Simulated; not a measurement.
# Bi₂Se₃: electron bands by PBEsol and r²SCAN

Paraguanajuatite (Bi₂Se₃) (space group R3̄m, No. 166), with a = 4.143 Å and c = 28.636 Å. The same cell and path were run with PBEsol and r²SCAN. Each set has its zero at its own valence-band top.

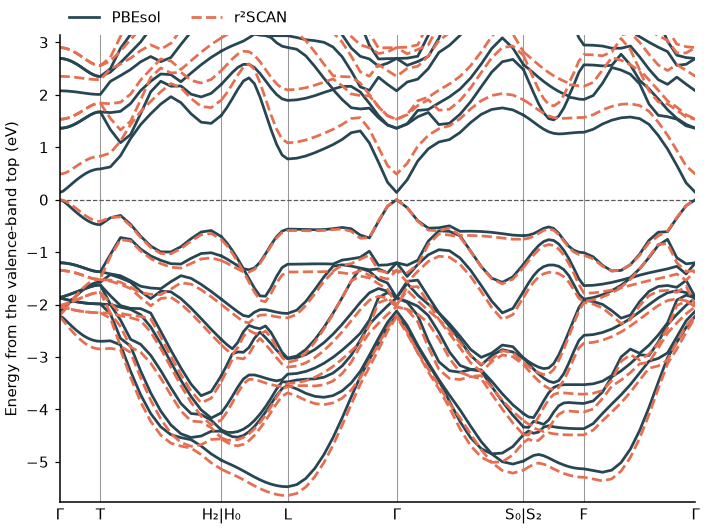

```
functional  gap on the path (eV)  smallest vertical gap (eV)  valence top  conduction bottom
    PBEsol                  0.14                        0.14            Γ                  Γ
    r²SCAN                  0.49                        0.49            Γ                  Γ
```

r²SCAN gives the widest gap on this path, 0.49 eV, and PBEsol the narrowest, 0.14 eV: 0.35 eV apart. Both band edges stay at the same points. No spin–orbit coupling is included, which for Bi changes the bands noticeably.

Values given without a source come from calculations.

Run times and hardware (SCF, bands and DOS, Bi2Se3, 5 atoms, k-mesh 8×8×8, dense mesh 12×12×12), all on 2 threads of Arm Neoverse V2, shared host:

| level | cutoff | wall time |
| --- | --- | --- |
| r2SCAN | 500 eV | 99 s |
| PBEsol | 420 eV | 46 s |
